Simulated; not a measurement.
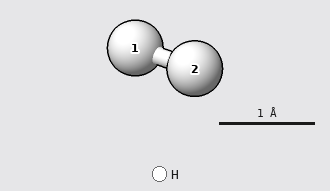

**Figure 1.** The structure as given in the input (ball-and-stick view, seen at a tilt; atoms are numbered from 1 in the order of the input). Bond lengths as drawn: H–H 0.75 Å.

**H2: geometry relaxation**

H2, computed with RKS PBE0-D4/def2-TZVP.

Figures and captions count atoms from 1; the log counts them from 0 in places.

### The program's output
```
Functional definition: PBE0
  name "PBE0"
  cite "Adamo & Barone, J. Chem. Phys. 110, 6158 (1999) doi:10.1063/1.478522"
  cite "Perdew, Burke & Ernzerhof, Phys. Rev. Lett. 77, 3865 (1996) doi:10.1103/PhysRevLett.77.3865"
  parent pbe
  parameter a = 0.25
  parameter kappa = 0.804
  parameter beta = 0.06672455060314922
  exchange = (1 - a)*pbe_x(kappa = kappa, mu = beta*pi^2/3) + a*exact_x
  correlation = pbe_c(beta = beta)
88 factors; their error is unknown
mean field evaluation 1: about -31.7048 eV, gradient 5.0e0 eV
mean field evaluation 2: about -31.7888 eV, gradient 7.3e-1 eV
mean field evaluation 4: about -31.7886 eV, gradient 6.0e-2 eV
mean field evaluation 8: about -31.7886 eV, gradient 1.7e-5 eV
mean field -31.78858958 eV, -1.1682091200 hartree, gradient 1.7e-5 eV, S^2 0.000000; 0 other end points of the search recorded, 0 dependent functions left out
the calculation of the forces begins
reference -31.78860545 eV, -1.1682097034 hartree; 1, 1 occupied and 11, 11 virtual orbitals, 88 factors
relax step   1: F+E_penalty+E_count = -31.79019676 eV  Δ(F+E_penalty+E_count) = +0.000e0 eV  max|allowed force component| = 4.119e-2 eV/Å  Δτ_max = 0.0000 Å  (15 SCF iters, accepted)
these checks for a lower state are left out or cut short: starts, cluster_reference, orbital_swaps, neighbouring_geometries, increment
88 factors; their error is unknown
mean field evaluation 16: about -31.7887 eV, gradient 7.7e-6 eV
mean field -31.78865271 eV, -1.1682114401 hartree, gradient 7.7e-6 eV, S^2 0.000000; 0 other end points of the search recorded, 0 dependent functions left out
the calculation of the forces begins
reference -31.78866858 eV, -1.1682120230 hartree; 1, 1 occupied and 11, 11 virtual orbitals, 88 factors
relax step   2: F+E_penalty+E_count = -31.79025927 eV  Δ(F+E_penalty+E_count) = -6.251e-5 eV  max|allowed force component| = 9.361e-4 eV/Å  Δτ_max = 0.0009 Å  (14 SCF iters, accepted)
88 factors; their error is unknown
mean field -31.78865271 eV, -1.1682114401 hartree, gradient 7.8e-6 eV, S^2 0.000000; 1 other end points of the search recorded, 0 dependent functions left out
the calculation of the forces begins
reference -31.78866858 eV, -1.1682120230 hartree; 1, 1 occupied and 11, 11 virtual orbitals, 88 factors
Total energy: -31.79027513 eV, -1.1682710628 hartree
Atom 0 at     3.096358    -0.958401    -0.680131 Å, force    -0.000813     0.000881     0.000936 eV/Å
Atom 1 at     2.697447    -0.526164    -0.221008 Å, force     0.000813    -0.000881    -0.000936 eV/Å
Dipole moment:    -0.000000     0.000000     0.000000 e Å
```

### Trajectory as extended XYZ (Å, eV, eV/Å), 2 frames, from step=1 to step=2
```
2
Properties=species:S:1:pos:R:3:forces:R:3 step=1 energy=-31.79020
H     3.0968   -0.9589   -0.6807   -0.0358   0.0388   0.0412
H     2.6970   -0.5256   -0.2204    0.0358  -0.0388  -0.0412
2
Properties=species:S:1:pos:R:3:forces:R:3 step=2 energy=-31.79026
H     3.0964   -0.9584   -0.6801   -0.0008   0.0009   0.0009
H     2.6974   -0.5262   -0.2210    0.0008  -0.0009  -0.0009
```

The run was set up as follows.

### Input file
```yaml
crystal:
  periodic: [false, false, false]
  atoms:
    - {symbol: H, position_ang: [3.096845, -0.958929, -0.680692]}
    - {symbol: H, position_ang: [2.696960, -0.525636, -0.220447]}
basis:
  gaussian: {orbitals: def2-TZVP}
hamiltonian: {xc: pbe0, dispersion: d4}
relax: {f_tol: 0.005, max_steps: 200}
```

Command:
```bash
dft run in.yaml --threads 8 --pin off --events-out ev --progress --plain --max-ram 19148MiB
```

### Results in brief

```tsv
quantity	value
outcome	converged
total energy	−31.7903 eV
mean-field energy	−31.7887 eV
dispersion energy	−0.0016 eV
SCF solution under orbital rotations	stable
largest force (length of the vector) at the end	0.002 eV/Å
dipole moment	0.00 D
hardware	8 threads of Arm Neoverse V2, 23 GiB of memory available, shared host
peak memory	0.61 GiB
```
